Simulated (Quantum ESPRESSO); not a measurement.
# LiF (Griceite): modes at Γ and the response to a field, part 2 of 2

Aim: the zone-centre modes of LiF (Griceite).

Quantum ESPRESSO 7.5; DFT LDA, scalar-relativistic, plane waves, PseudoDojo norm-conserving pseudopotentials.

So far. Step 2 (A probe with smearing): A gap of 8.9 eV opens on this mesh, so the crystal is taken as an insulator; the start stands at -6.7 GPa. Step 4 (Ground state): The cell stands at -0.01 GPa, close enough for phonons. The relaxed cell has a = 3.905 Å (conventional setting).

**5. Linear response at Γ**

At q = 0 one unit cell holds all displacements; symmetry groups them into irreducible representations that are solved one by one. The response to a field gives ε∞ and the Born charges, which polar modes need.

ph.in

```
phonons
&inputph
   prefix = 'x'
   outdir = './tmp'
   fildyn = 'g.dyn'
   tr2_ph = 1.0d-18
   epsil = .true.
/
0.000000000000 0.000000000000 0.000000000000
```

Run with:

```bash
$ OMP_NUM_THREADS=1 mpirun -n 4 ph.x -nk 4 -in ph.in > ph.out
```

Log:

```text
[banners, grids, parts of the stress and lines that vanish by symmetry left out]
[banner, memory and clock lines left out]
Program PHONON v.7.5

     ./tmp/x.save/

     IMPORTANT: XC functional enforced from input :
     Exchange-correlation= PW
                           (   1   4   0   0   0   0   0)
     Any further DFT definition will be discarded
     Please, verify this is what you really want

     G-vector sticks info

     Reading collected, re-writing distributed wavefunctions in ./tmp/

     Number and degeneracy of irreps per q-point
       N         xq(1)         xq(2)         xq(3)   N irreps
       1   0.000000000   0.000000000   0.000000000       2
        3   3

     Calculation of q =    0.0000000   0.0000000   0.0000000

     phonons

     bravais-lattice index     =            2
     lattice parameter (alat)  =       7.3792  a.u.
     unit-cell volume          =     100.4550 (a.u.)^3
     number of atoms/cell      =            2
     number of atomic types    =            2
     kinetic-energy cut-off    =      92.0000  Ry
     charge density cut-off    =     368.0000  Ry
     convergence threshold     =      1.0E-18
     beta                      =       0.7000
     number of iterations used =            4
     Exchange-correlation= PW
                           (   1   4   0   0   0   0   0)

     celldm(1)=    7.37922  celldm(2)=    0.00000  celldm(3)=    0.00000
     celldm(4)=    0.00000  celldm(5)=    0.00000  celldm(6)=    0.00000

     crystal axes: (cart. coord. in units of alat)
               a(1) = ( -0.5000  0.0000  0.5000 )
               a(2) = (  0.0000  0.5000  0.5000 )
               a(3) = ( -0.5000  0.5000  0.0000 )

     reciprocal axes: (cart. coord. in units 2 pi/alat)
               b(1) = ( -1.0000 -1.0000  1.0000 )
               b(2) = (  1.0000  1.0000  1.0000 )
               b(3) = ( -1.0000  1.0000 -1.0000 )

     Atoms inside the unit cell:

     Cartesian axes

     site n.  atom      mass           positions (alat units)
        1  Li      6.9400   tau(    1) = (    0.00000    0.00000    0.00000  )
        2  F      18.9984   tau(    2) = (   -0.50000    0.50000    0.50000  )

     Computing dynamical matrix for
                    q = (   0.0000000   0.0000000   0.0000000 )

     49 Sym.Ops. (with q -> -q+G )

     G cutoff =  507.5853  (  12039 G-vectors)     FFT grid: ( 32, 32, 32)
     number of k points=    29
                       cart. coord. in units 2pi/alat
        k(    1) = (   0.0000000   0.0000000   0.0000000), wk =   0.0039062
        k(    2) = (  -0.1250000   0.1250000  -0.1250000), wk =   0.0312500
        k(    3) = (  -0.2500000   0.2500000  -0.2500000), wk =   0.0312500
        [... further k-points left out ...]

     PseudoPot. # 1 for Li read from file:
     ./pseudo/Li.upf
     Pseudo is Norm-conserving, Zval =  3.0
     Using radial grid of 1944 points,  4 beta functions with:
                l(1) =   0
                l(2) =   0
                l(3) =   1
                l(4) =   1

     PseudoPot. # 2 for F  read from file:
     ./pseudo/F.upf
     Pseudo is Norm-conserving + core correction, Zval =  7.0
     Using radial grid of  824 points,  5 beta functions with:
                l(1) =   0
                l(2) =   0
                l(3) =   1
                l(4) =   1
                l(5) =   2

     Mode symmetry, O_h (m-3m)  point group:

     Electric field:
     Dielectric constant
     Born effective charges as d Force / d E

     Atomic displacements:
     There are    2 irreducible representations

     Representation     1      3 modes -  To be done

     Representation     2      3 modes -  To be done

     Alpha used in Ewald sum =   2.8000

     Electric Fields Calculation

      iter #   1   av.it.:   5.2
      thresh= 1.000E-02 alpha_mix =  0.700 |ddv_scf|^2 =  6.081E-09

      iter #   2   av.it.:  10.1
      thresh= 7.798E-06 alpha_mix =  0.700 |ddv_scf|^2 =  9.009E-11

      iter #   3   av.it.:  10.0
      thresh= 9.492E-07 alpha_mix =  0.700 |ddv_scf|^2 =  4.586E-12

      iter #   4   av.it.:   9.9
      thresh= 2.142E-07 alpha_mix =  0.700 |ddv_scf|^2 =  5.931E-14

      iter #   5   av.it.:  10.0
      thresh= 2.435E-08 alpha_mix =  0.700 |ddv_scf|^2 =  7.228E-17

      iter #   6   av.it.:  10.1
      thresh= 8.502E-10 alpha_mix =  0.700 |ddv_scf|^2 =  7.367E-20

     End of electric fields calculation

          Dielectric constant in cartesian axis

          (       2.113528600      -0.000000000      -0.000000000 )
          (      -0.000000000       2.113528600       0.000000000 )
          (      -0.000000000       0.000000000       2.113528600 )

          Effective charges (d Force / dE) in cartesian axis without acoustic sum rule applied (asr)

           atom    1  Li    Mean Z*:        1.04182
      Ex  (        1.04182       -0.00000        0.00000 )
      Ey  (       -0.00000        1.04182        0.00000 )
      Ez  (        0.00000        0.00000        1.04182 )
           atom    2  F     Mean Z*:       -1.04156
      Ex  (       -1.04156       -0.00000       -0.00000 )
      Ey  (       -0.00000       -1.04156        0.00000 )
      Ez  (       -0.00000        0.00000       -1.04156 )

          Effective charges Sum: Mean:        0.00026
              0.00026       -0.00000       -0.00000
             -0.00000        0.00026        0.00000
             -0.00000        0.00000        0.00026

          Effective charges (d Force / dE) in cartesian axis with asr applied:
           atom    1  Li    Mean Z*:        1.04169
      E*x (        1.04169        0.00000        0.00000 )
      E*y (        0.00000        1.04169       -0.00000 )
      E*z (        0.00000       -0.00000        1.04169 )
           atom    2  F     Mean Z*:       -1.04169
      E*x (       -1.04169       -0.00000       -0.00000 )
      E*y (       -0.00000       -1.04169        0.00000 )
      E*z (       -0.00000        0.00000       -1.04169 )

     Representation #   1 modes #   1   2   3

     Self-consistent Calculation

      iter #   1   av.it.:   6.9
      thresh= 1.000E-02 alpha_mix =  0.700 |ddv_scf|^2 =  2.707E-06

      iter #   2   av.it.:  10.5
      thresh= 1.645E-04 alpha_mix =  0.700 |ddv_scf|^2 =  2.541E-09

      iter #   3   av.it.:  10.6
      thresh= 5.041E-06 alpha_mix =  0.700 |ddv_scf|^2 =  1.800E-10

      iter #   4   av.it.:  10.8
      thresh= 1.342E-06 alpha_mix =  0.700 |ddv_scf|^2 =  1.210E-12

      iter #   5   av.it.:  10.5
      thresh= 1.100E-07 alpha_mix =  0.700 |ddv_scf|^2 =  3.265E-15

      iter #   6   av.it.:  10.5
      thresh= 5.714E-09 alpha_mix =  0.700 |ddv_scf|^2 =  1.157E-17

      iter #   7   av.it.:  10.2
      thresh= 3.401E-10 alpha_mix =  0.700 |ddv_scf|^2 =  3.886E-19

     End of self-consistent calculation

     Convergence has been achieved

     Representation #   2 modes #   4   5   6

     Self-consistent Calculation

      iter #   1   av.it.:   5.0
      thresh= 1.000E-02 alpha_mix =  0.700 |ddv_scf|^2 =  2.768E-07

      iter #   2   av.it.:   9.6
      thresh= 5.261E-05 alpha_mix =  0.700 |ddv_scf|^2 =  9.465E-09

      iter #   3   av.it.:  10.1
      thresh= 9.729E-06 alpha_mix =  0.700 |ddv_scf|^2 =  1.230E-11

      iter #   4   av.it.:  10.4
      thresh= 3.507E-07 alpha_mix =  0.700 |ddv_scf|^2 =  4.178E-13

      iter #   5   av.it.:  10.4
      thresh= 6.464E-08 alpha_mix =  0.700 |ddv_scf|^2 =  2.536E-15

      iter #   6   av.it.:  10.6
      thresh= 5.036E-09 alpha_mix =  0.700 |ddv_scf|^2 =  1.593E-18

      iter #   7   av.it.:  10.3
      thresh= 1.262E-10 alpha_mix =  0.700 |ddv_scf|^2 =  1.269E-19

     End of self-consistent calculation

     Convergence has been achieved

     Number of q in the star =    1
     List of q in the star:
          1   0.000000000   0.000000000   0.000000000

          Dielectric constant in cartesian axis

          (       2.113528600      -0.000000000      -0.000000000 )
          (      -0.000000000       2.113528600       0.000000000 )
          (      -0.000000000       0.000000000       2.113528600 )

          Effective charges (d Force / dE) in cartesian axis without acoustic sum rule applied (asr)

           atom    1  Li    Mean Z*:        1.04182
      Ex  (        1.04182       -0.00000        0.00000 )
      Ey  (       -0.00000        1.04182        0.00000 )
      Ez  (        0.00000        0.00000        1.04182 )
           atom    2  F     Mean Z*:       -1.04156
      Ex  (       -1.04156       -0.00000       -0.00000 )
      Ey  (       -0.00000       -1.04156        0.00000 )
      Ez  (       -0.00000        0.00000       -1.04156 )

          Effective charges Sum: Mean:        0.00026
              0.00026       -0.00000       -0.00000
             -0.00000        0.00026        0.00000
             -0.00000        0.00000        0.00026

          Effective charges (d Force / dE) in cartesian axis with asr applied:
           atom    1  Li    Mean Z*:        1.04169
      E*x (        1.04169        0.00000        0.00000 )
      E*y (        0.00000        1.04169       -0.00000 )
      E*z (        0.00000       -0.00000        1.04169 )
           atom    2  F     Mean Z*:       -1.04169
      E*x (       -1.04169       -0.00000       -0.00000 )
      E*y (       -0.00000       -1.04169        0.00000 )
      E*z (       -0.00000        0.00000       -1.04169 )

     Diagonalizing the dynamical matrix

     q = (    0.000000000   0.000000000   0.000000000 )

 **************************************************************************
     freq (    1) =       0.100293 [THz] =       3.345404 [cm-1]
     freq (    2) =       0.100293 [THz] =       3.345404 [cm-1]
     freq (    3) =       0.100293 [THz] =       3.345404 [cm-1]
     freq (    4) =      10.279248 [THz] =     342.878812 [cm-1]
     freq (    5) =      10.279248 [THz] =     342.878812 [cm-1]
     freq (    6) =      10.279248 [THz] =     342.878812 [cm-1]
 **************************************************************************

     Mode symmetry, O_h (m-3m)  point group:

     freq (   1-   3) =          3.3  [cm-1]   --> T_1u G_15  G_4- I
     freq (   4-   6) =        342.9  [cm-1]   --> T_1u G_15  G_4- I
```

The job ended after 15 s (4 MPI ranks of Arm Neoverse V1, shared host).

Numbers from this step:

- miss of the charge sum rule: 2.60e-4 e
- largest acoustic frequency at the zone centre before the sum rule: 3.35 cm⁻¹
- highest optical zone-centre mode (no LO-TO term): 342.9 cm⁻¹
- lowest optical zone-centre mode: 342.9 cm⁻¹
- mean high-frequency dielectric constant: 2.114
- largest Born charge in size (third of the trace): 1.042 e

Born charge (rows field, columns displacement), before the sum rule (e), principal values of the symmetric part by kind of site:

```
atom  atoms with these values    low  middle   high   mean
 Li1                        1   1.04    1.04   1.04   1.04
  F2                        1  -1.04   -1.04  -1.04  -1.04
```

In full for Li1:

```
1.04 0.00 0.00
0.00 1.04 0.00
0.00 0.00 1.04
```

High-frequency dielectric tensor:

```
2.11 0.00 0.00
0.00 2.11 0.00
0.00 0.00 2.11
```

The acoustic modes at Γ come out as far as 3.4 cm⁻¹ from zero, where they should vanish, a small numerical error; the Born charges miss their sum rule by 2.6e-4 e, which is good.

**6. Zone-centre analysis**

A rigid shift of the crystal must cost nothing, but grids and finite bases break this; the acoustic sum rule is imposed before the matrix is diagonalised again. With Born charges the intensities follow, and the static dielectric tensor.

dynmat.in

```
&input
   fildyn = 'g.dyn'
   asr = 'simple'
   fileig = 'dynmat.eig'
   lperm = .true.
/
```

Run with:

```bash
$ dynmat.x -in dynmat.in > dynmat.out
```

Log:

```text
[banner, memory and clock lines left out]
Program DYNMAT v.7.5

     Reading Dynamical Matrix from file g.dyn
     ...Force constants read
     ...epsilon and Z* read
     A direction for q was not specified:TO-LO splitting will be absent

     Polarizability (A^3 units)
     multiply by 0.729301 for Clausius-Mossotti correction
         1.319066   -0.000000   -0.000000
        -0.000000    1.319066    0.000000
        -0.000000    0.000000    1.319066

     IR activities are in (D/A)^2/amu units

# mode   [cm-1]    [THz]      IR
    1     -0.00   -0.0000    0.0000
    2     -0.00   -0.0000    0.0000
    3      0.00    0.0000    0.0000
    4    342.87   10.2791    4.9251
    5    342.87   10.2791    4.9251
    6    342.87   10.2791    4.9251

Electronic dielectric permittivity tensor (relative, adimensional)
         2.113529   -0.000000   -0.000000
        -0.000000    2.113529    0.000000
        -0.000000    0.000000    2.113529

 ... with zone-center polar mode contributions
         8.115858    0.000000    0.000000
         0.000000    8.115858    0.000000
         0.000000    0.000000    8.115858
```

The job ended after 0.45 s (1 thread).

This step gave:

- mean static dielectric constant: 8.116

Unit eigenvectors of the mass-weighted matrix after the sum rule; no LO-TO term. The modes at Γ (shares of kinetic energy by element, %):

| mode | frequency (cm⁻¹) | symmetry | Li % | F % |
| --- | --- | --- | --- | --- |
| 1 | 0.0 | acoustic | 27 | 73 |
| 2 | 0.0 | acoustic | 27 | 73 |
| 3 | 0.0 | acoustic | 27 | 73 |
| 4 | 342.9 | T1u | 73 | 27 |
| 5 | 342.9 | T1u | 73 | 27 |
| 6 | 342.9 | T1u | 73 | 27 |

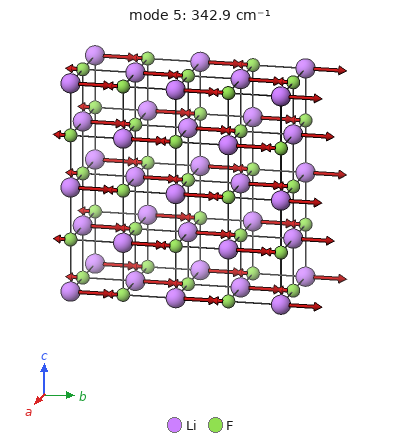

Displacement patterns of mode 5 at Γ; arrows are exaggerated. 1×2×2 conventional cells are drawn. Some periodic images of atoms are drawn too.

Degenerate modes summed, no LO-TO term. Lines of the infrared spectrum (strongest = 100):

```
position (cm⁻¹)  lines merged  label  IR intensity, relative
            343             3    T1u                     100
```

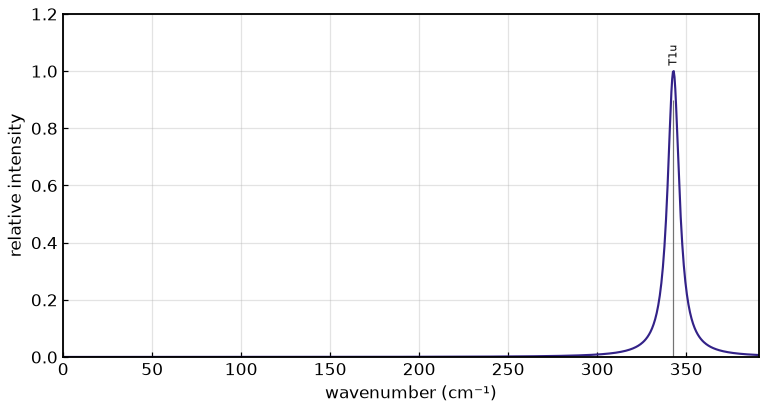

The infrared spectrum, broadened with Lorentzians of width 8 cm⁻¹; bars mark the lines.

Static dielectric tensor (ions relaxed, fixed cell):

```
8.12 0.00 0.00
0.00 8.12 0.00
0.00 0.00 8.12
```

The rule moves no optical mode by more than 0.1 cm⁻¹.

**7. Modes along a direction of q (1 0 0)**

A longitudinal polar mode sets up a macroscopic field that stiffens it; the term hangs on the direction from which q goes to zero.

dynmat.in

```
&input
   fildyn = 'g.dyn'
   asr = 'simple'
   fileig = 'dynmat.eig'
   q(1) = 1.0
   q(2) = 0.0
   q(3) = 0.0
/
```

Run with:

```bash
$ dynmat.x -in dynmat.in > dynmat.out
```

Log:

```text
[banner, memory and clock lines left out]
Program DYNMAT v.7.5

     Reading Dynamical Matrix from file g.dyn
     ...Force constants read
     ...epsilon and Z* read

     Polarizability (A^3 units)
     multiply by 0.729301 for Clausius-Mossotti correction
         1.319066   -0.000000   -0.000000
        -0.000000    1.319066    0.000000
        -0.000000    0.000000    1.319066

     IR activities are in (D/A)^2/amu units

# mode   [cm-1]    [THz]      IR
    1     -0.00   -0.0000    0.0000
    2      0.00    0.0000    0.0000
    3      0.00    0.0000    0.0000
    4    342.87   10.2791    4.9251
    5    342.87   10.2791    4.9251
    6    671.89   20.1428    4.9251
```

Wall time 0.45 s (1 thread).

Read from the output:

```
highest mode moved by the LO-TO term : 671.9 cm⁻¹
```

Zone-centre frequencies as printed; negative means imaginary. Modes:

| mode | frequency (cm⁻¹) |
| --- | --- |
| 1 | 0 |
| 2 | 0 |
| 3 | 0 |
| 4 | 342.9 |
| 5 | 342.9 |
| 6 | 671.9 |

The field moves one mode, from 343 to 672 cm⁻¹; the others stay.

**8. Summary of results**

```json
{"space group after relaxation": "Fm-3m", "volume per atom": "7.44 Å³", "gap on the k-mesh": "9.76 eV", "highest optical zone-centre mode (no LO-TO term)": "342.9 cm⁻¹", "highest mode moved by the LO-TO term": "671.9 cm⁻¹", "mean high-frequency dielectric constant": "2.11", "largest Born charge in size (third of the trace)": "1.04 e", "mean static dielectric constant": "8.12", "imaginary optical modes at the zone centre (no q mesh in this session)": "none"}
```

**Reading.** At the LDA level the optical modes of LiF (Griceite) at the zone centre (no LO-TO term) lie at 343 cm⁻¹. Along the directions run, the highest mode that the macroscopic field moves lies at 672 cm⁻¹. Lattice motion raises the mean dielectric constant from 2.114 to 8.116. The Born charge of Li is 1.042 e against a formal charge of +1, close to the ionic value. The Lyddane-Sachs-Teller relation holds: (ωLO/ωTO)² is 3.84 and ε₀/ε∞ is 3.84. These are harmonic frequencies at zero temperature: anharmonic shifts and linewidths and thermal expansion are left out.

[Host names and launcher messages were left out of these logs when they were recorded.]

[Logs are printed without paths, hosts, clocks, repeated set-up lines and the standing remarks that a program may print on its own settings, such as how far it seeks lower states.]

[Hosts, paths, dates, database ids (printed as entryN), source tags and the programs' standing remarks are cut or masked in the printed files.]
